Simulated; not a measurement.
Single-point calculation, with input and output: TaBeB

System: TaBeB (P-6m2, 3 atoms in the cell).
Method: DFT r2SCAN, spin-orbit coupling, plane waves, PAW.

The structure derives from a Materials Project entry. It belongs to a series of runs on one base structure; here: volume × 0.96, atoms carried along. Figures and captions count atoms from 1; the log counts them from 0 in places.

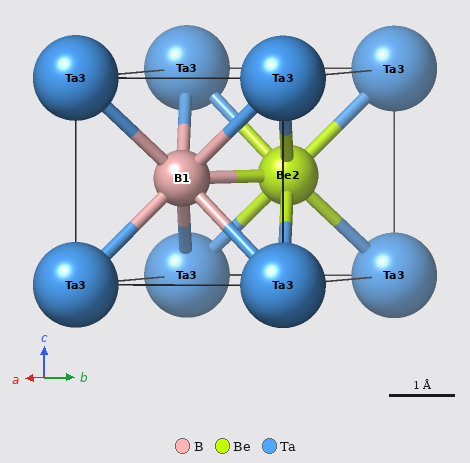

The input geometry (ball-and-stick view of the cell of the calculation, seen at an oblique angle; atoms are numbered from 1 in the order of the input). An atom can appear more than once, as a periodic image. Near neighbours in the periodic cell (some may lie outside the picture): B has 3 Be at 1.85 Å and 6 Ta at 2.45 Å; Be has 3 B at 1.85 Å and 6 Ta at 2.45 Å; Ta has 6 B at 2.45 Å and 6 Be at 2.45 Å.

**Key numbers**

```csv
quantity,value
outcome,converged
space group (tolerance 0.01 Å),P-6m2 (187)
electrons treated,18
free energy,−10172.4404 eV
Fermi energy,16.841 eV
gap on the k-point mesh,none (metallic)
net moment of the cell,0.00 μB
integrated absolute moment,0.00 μB
pressure,10.18 GPa
largest force (length of the vector),under 0.001 eV/Å
hardware,"4 threads of Arm Neoverse V2, 24 GiB of memory available, shared host"
wall time,31 s (CPU time 1.9 min)
peak memory,0.8 GiB
```

**Notes**

The cell is under a pressure of 10.2 GPa at this level, so it is not at its equilibrium volume.

**The input**
```yaml
crystal:
  lattice:
    - [3.2059800915, 0.0, 0.0]
    - [-1.6029900457, 2.7764602033, 0.0]
    - [0.0, 0.0, 3.2022302828]
  atoms:
    - { symbol: B, position: [0.6666666667, 0.3333333333, 0.5] }
    - { symbol: Be, position: [0.3333333333, 0.6666666667, 0.5] }
    - { symbol: Ta, position: [0.0, 0.0, 0.0] }
basis:
  ecutwfc: 500
  ecutrho_ratio: 4
kpoints:
  mp_grid: { grid: [6, 6, 6] }
hamiltonian:
  xc: r2scan
scf:
  occupations: { method: gaussian, width: 0.05 }
output:
  forces: true
  stress: true
  eigenvalues: true
  populations: true
  topological_invariants: true
magnetization:
  noncollinear: true
  spin_orbit: true
```

Launch command:
```bash
dft run input.yaml --threads 4 --pin off --max-ram 9216MiB --backend cpu --events-out ev --progress --plain --runs-dir out
```

**Output**
```
band count auto-derived: 28 (N_el = 18.0; filled up to band 18; 26 without output.topological_invariants, output.pair_interaction, output.eigenstates.de_dk, output.active_space.bands or, under a hybrid functional, output.transmission)
Engine: dft, aarch64-unknown-linux-gnu
Pseudopotentials: kind: paw_fr
Pseudopotential: B, paw_fr, valence charge 3, recommended cutoff 500 eV (meta_gga), B.paw#standard-fr
Pseudopotential: Be, paw_fr, valence charge 2, recommended cutoff 500 eV (meta_gga), Be.paw#standard-fr
Pseudopotential: Ta, paw_fr, valence charge 13, recommended cutoff 500 eV (meta_gga), Ta.paw#standard-fr
Functional definition: r2SCAN
  parameter k0 = 0.174
  parameter k1 = 0.065
  parameter a1 = 4.9479
  exchange = r2scan_x(k0 = k0, k1 = k1, a1 = a1)
  correlation = r2scan_c
non-collinear run that drives no moment, with spin-orbit: no starting moment large enough to seed its density (crystal.atoms[].spin), no starting occupations that ask for one, no magnetisation constraint and no magnetic field, so the semilocal B_xc is pinned to zero
Crystal: 3 atoms, lattice volume = 28.504 Å³
Basis set: ecut = 500 eV, 701 PW (Γ), exchange–correlation on 96×96×96 points (64 copies of the dense FFT grid, shifted against one another)
Bands: 28, of which v1, the nominal top of the filled ones, is band 18 counted from 1 (17 counted from 0)
Symmetry: 12 space group operations + 12 with time reversal
Magnetic group: BNS 187.210 (UNI 1440), of the structure as read, at distance tolerance 3.1e-5 Å
k-points: 28 of 216 (time reversal used)
Projection manifold: j_resolved (fully-relativistic pseudo-atomic orbitals)
Non-local potential: B, projectors of the file, l = 0: 2, l = 1: 4, l = 2: 2
Non-local potential: Be, projectors of the file, l = 0: 2, l = 1: 4, l = 2: 2
Non-local potential: Ta, projectors of the file, l = 0: 3, l = 1: 4, l = 2: 4, l = 3: 2
PAW form: soft (Blöchl's): semilocal exchange-correlation on the pseudo side does not see the compensation charge
PAW frozen core: B, regenerated for the run's functional (the file was generated under x = pbe(κ = 0.804, μ = 0.2195149727645171), c = pbe(β = 0.06672455060314922))
PAW frozen core: Be, regenerated for the run's functional (the file was generated under x = pbe(κ = 0.804, μ = 0.2195149727645171), c = pbe(β = 0.06672455060314922))
PAW frozen core: Ta, regenerated for the run's functional (the file was generated under x = pbe(κ = 0.804, μ = 0.2195149727645171), c = pbe(β = 0.06672455060314922))
PAW one-centre angular grid: B, 302 points (default); XC on 160 Gauss nodes
PAW one-centre angular grid: Be, 302 points (default); XC on 224 Gauss nodes
PAW one-centre angular grid: Ta, 590 points (default); XC on 160 Gauss nodes
Initial density: superposition of atomic densities (chi_scale 0.1, normalization cell, long waves kept (reshape's long-wave potential 0.00 eV rms))
Initial wavefunctions: pseudopotential atomic-orbital guess
Functional: x = r2scan, c = r2scan; τ floored in thin density (d = 2e-4 eV/Å³)
SCF iter   1: F=—  HF=-10173.278755 eV  |F-HF|=—  |Δ(HF+E_count)|=         —  Δρ=8.24e-2  dr2=3.56e0  dr2_τ=8.91e-2  dr2_m=0.00e0 (ungated)  ethr=3.10e-3  |M|=0.00e0 ∫|m|=0.00e0 μB  |m|>n=0.0e0 m-floor=0.0e0 τ_xc=0.0e0  β_m=0.30  ⟨swp⟩=6.6  Hψ=4401  notcnv=0  defer=3
preconditioner: auto → none  [metal: Δε(μ)=0.049 eV  Ē_g=10.708 eV  σ=0.050 eV  W_gap=0.49  n_scr=8 (ndim 8)  ℏωp=22.0 eV  f_vac=0.000  D(μ)=0.87/eV (n_scr^D=8)  sad-step TF]
SCF iter   2: F=—  HF=-10172.839879 eV  |F-HF|=—  |Δ(HF+E_count)|=   4.39e-1  Δρ=5.74e-2  dr2=1.69e0  dr2_τ=6.22e-3  dr2_m=0.00e0 (ungated)  ethr=3.10e-3  |M|=0.00e0 ∫|m|=0.00e0 μB  |m|>n=0.0e0 m-floor=0.0e0 τ_xc=0.0e0  β_m=0.62  ⟨swp⟩=2.9  Hψ=1496  notcnv=0  defer=94
SCF iter   3: F=—  HF=-10172.437814 eV  |F-HF|=—  |Δ(HF+E_count)|=   4.02e-1  Δρ=5.34e-3  dr2=5.08e-3  dr2_τ=4.83e-4  dr2_m=0.00e0 (ungated)  ethr=3.10e-3  |M|=0.00e0 ∫|m|=0.00e0 μB  |m|>n=0.0e0 m-floor=0.0e0 τ_xc=0.0e0  β_m=0.63  ⟨swp⟩=3.1  Hψ=1498  notcnv=0  defer=94
SCF iter   4: F=—  HF=-10172.439849 eV  |F-HF|=—  |Δ(HF+E_count)|=   2.04e-3  Δρ=1.90e-3  dr2=3.84e-4  dr2_τ=1.88e-5  dr2_m=0.00e0 (ungated)  ethr=2.82e-5  |M|=0.00e0 ∫|m|=0.00e0 μB  |m|>n=0.0e0 m-floor=0.0e0 τ_xc=0.0e0  β_m=0.71  ⟨swp⟩=2.8  Hψ=1656  notcnv=0  defer=90
SCF iter   5: F=—  HF=-10172.440413 eV  |F-HF|=—  |Δ(HF+E_count)|=   5.64e-4  Δρ=3.96e-4  dr2=5.13e-5  dr2_τ=1.15e-6  dr2_m=0.00e0 (ungated)  ethr=2.13e-6  |M|=0.00e0 ∫|m|=0.00e0 μB  |m|>n=0.0e0 m-floor=0.0e0 τ_xc=0.0e0  β_m=0.79  ⟨swp⟩=2.0  Hψ=1198  notcnv=0  defer=90
SCF iter   6: F=—  HF=-10172.440409 eV  |F-HF|=—  |Δ(HF+E_count)|=   3.49e-6  Δρ=9.82e-5  dr2=3.85e-6  dr2_τ=2.60e-7  dr2_m=0.00e0 (ungated)  ethr=2.85e-7  |M|=0.00e0 ∫|m|=0.00e0 μB  |m|>n=0.0e0 m-floor=0.0e0 τ_xc=0.0e0  β_m=0.76  ⟨swp⟩=2.0  Hψ=1152  notcnv=0  defer=90
SCF iter   7: F=-10172.440408 eV  HF=-10172.440408 eV  |F-HF|=2.32e-8  |Δ(HF+E_count)|=   9.96e-7  Δρ=1.44e-5  dr2=5.11e-8  dr2_τ=3.48e-10  dr2_m=0.00e0 (ungated)  ethr=5.56e-10  |M|=0.00e0 ∫|m|=0.00e0 μB  |m|>n=0.0e0 m-floor=0.0e0 τ_xc=0.0e0  ⟨swp⟩=10.8  Hψ=4132  notcnv=0
Converged-ψ floor refinement (derivative, response, wavefunction or occupation consumer): ⟨swp⟩=5.6  Hψ=6025  notcnv=0
SCF 1 converged in 7 iterations: F = -10172.440408 eV  dr2 = 5.11e-8
  greatest PAW one-centre occupation: 0.998 electrons in one spin orbital (limit 2), on the Ta atom at site 2 (counted from 0), in its partial waves of l = 0
NSCF: frozen V_eff on 36 k-points
SCF converged after 7 iterations
Magnetization: |M| = 0.0000 μB,  M = (+0.0000, +0.0000, +0.0000) μB
Absolute magnetization: 0.0000 μB (∫|m|)
  site 0: m = (+0.0000, +0.0000, +0.0000) μB, |m| = 0.0000 μB  (R = 0.76 Å)
  site 1: m = (+0.0000, +0.0000, +0.0000) μB, |m| = 0.0000 μB  (R = 0.76 Å)
  site 2: m = (+0.0000, +0.0000, +0.0000) μB, |m| = 0.0000 μB  (R = 1.01 Å)
Free energy (F): -10172.440408 eV
Harris-Foulkes:  -10172.440408 eV  (|F-HF|=2.32e-8)
Internal energy: -10172.439697 eV  (E = F + TS)
E sigma→0 (E₀):  -10172.440053 eV
Entropy (-TS):   -0.000711 eV (-0.237 meV/atom)
Fermi energy:    16.841489 eV
--- Per-component energies (eV) ---
  E_band       = -100.576796
  E_kinetic    = 442.325697
  E_local      = -614.648513  (includes V_loc(G=0)·N_el)
  E_nonlocal   = 27.651253
  E_hartree    = 222.538438
  E_xc         = -257.597168
  E_vxc        = -289.500741  (∫ρ·V_xc dr)
  E_paw        = -8537.812933  (= ΣΔE_a)
  E_vpaw       = -125.482209  (= ΣTr[D̂ρ^β])
  E_aug_tail   = 0.000073  (compensation charges beyond the density's cutoff)
  E_vtau       = 14.005281  (kinetic-family band-sum trace: ∫τ·v_τ [+ j·A + Jᵃ·Aᵃ] dr)
  E_ewald      = -1454.083404
  E_core_change = -0.813140  (= ΣΔE_core)
  E_smearing   = -0.000711  (= −TS)
  E_closure    = -0.000000  (closes the sum)
  Σ components = -10172.440408   (vs F -10172.440408, Δ=0.00e0)
--- Forces (eV/Å), atoms counted from 1 ---
  atom   1  B      0.00000000     0.00000000     0.00000000
  atom   2  Be     0.00000000    -0.00000000     0.00000000
  atom   3  Ta     0.00000000     0.00000000     0.00000000
  max |Σ_I F_I| component: 4.16e-17 eV/Å
--- Stress (GPa, compression-positive) ---
       11.059692       0.000000       0.000000
        0.000000      11.059692      -0.000000
        0.000000      -0.000000       8.433340
  P = ⅓ Tr σ = 10.1842 GPa (101.842 kbar)
--- Band table (eV; the first three rows and the last of 28) ---
  k-point 0: bands = ["-52.5916", "-52.5916", "-24.7471", "-24.7471", "-16.1040", "-16.1040", "-15.9683", "-15.9683", "4.0552", "4.0552", "13.7177", "13.7177", "13.8854", "13.8854", "14.0974", "14.0974", "16.4119", "16.4119", "19.7889", "19.7889", "20.0983", "20.0983", "22.3169", "22.3169", "22.3544", "22.3544", "23.3034", "23.3034"]
  k-point 1: bands = ["-52.5881", "-52.5881", "-24.7614", "-24.7614", "-16.1781", "-16.1781", "-15.9575", "-15.9575", "4.5786", "4.5786", "12.6185", "12.6185", "14.2312", "14.2646", "14.4643", "14.4643", "17.1978", "17.1978", "18.2964", "18.2964", "18.4029", "18.5721", "21.8904", "22.1232", "22.2716", "22.2716", "23.3867", "23.3867"]
  k-point 2: bands = ["-52.5811", "-52.5811", "-24.7903", "-24.7903", "-16.3207", "-16.3207", "-15.9358", "-15.9358", "5.9887", "5.9887", "10.4331", "10.4331", "15.1990", "15.3335", "15.4621", "15.4621", "16.7606", "16.7606", "16.7705", "17.0472", "19.2044", "19.2044", "19.7051", "19.8726", "19.9920", "19.9920", "23.3430", "23.3430"]
  k-point 27: bands = ["-52.5477", "-52.5477", "-24.9039", "-24.9037", "-16.4311", "-16.4309", "-16.3182", "-16.3174", "7.9987", "8.0372", "10.0709", "10.1316", "12.5393", "12.7648", "13.2726", "13.3017", "14.0700", "14.2433", "21.0485", "21.0705", "22.5083", "22.5509", "23.4933", "23.5722", "23.6029", "23.9920", "24.4790", "24.5318"]
--- Löwdin populations: 3 sites ---
  site symbol       q [e]
     0      B      4.3406
     1     Be      0.5219
     2     Ta     12.7564
  spilling = 0.021174 (of n_electrons = 18.000000)
--- Topological invariants of the lowest 18 bands, as many as the electrons (of this functional, at the state reached) ---
  no Z2 indices: the filled and the empty bands are not found separated everywhere
  bands 18 and 19 are not found separated in these cells of the mesh, within one of each symmetry-equivalent set of those that the search began with, neighbours on one line: 6
    smallest gap kept 7.67e-4 eV, known to 1.1e-3 eV, at k = (0.0013, 0.0013, 0.3906) in reciprocal vectors, cells: 5
    smallest gap kept 0.0018 eV, known to 1.1e-3 eV, at k = (0.2463, 0.5074, 0.0362) in reciprocal vectors, cells: 1
  unless the bands touch there, this mesh does not resolve the cell: use a denser kpoints.mp_grid, a higher basis.ecutwfc or a larger scf.n_extra_bands
  where that gap is no wider than the gaps at the run's k-points are known to, converge the SCF further (scf.convergence.dr2_threshold)
  smallest direct gap kept (no minimum is searched for): 7.67e-4 eV, known to 1.1e-3 eV, at k = (0.0013, 0.0013, 0.3906) in reciprocal vectors
  plane       ν
  k1 = 0      –   in a cell that reaches it, or an image of one, bands 18 and 19 are not found separated: smallest gap kept 7.67e-4 eV, known to 1.1e-3 eV, at k = (0.0013, 0.0013, 0.3906) in reciprocal vectors
  k1 = 1/2    0
  k2 = 0      –   in a cell that reaches it, or an image of one, bands 18 and 19 are not found separated: smallest gap kept 7.67e-4 eV, known to 1.1e-3 eV, at k = (0.0013, 0.0013, 0.3906) in reciprocal vectors
  k2 = 1/2    0
  k3 = 0      1
  k3 = 1/2    1
```

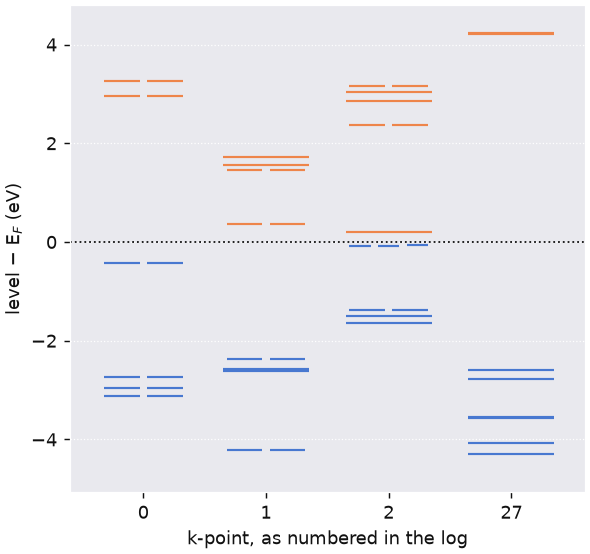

Kohn–Sham levels near the Fermi level (dotted) at the few k-points that the log prints; levels within 0.02 eV of each other stand side by side. The system is metallic on the full mesh.
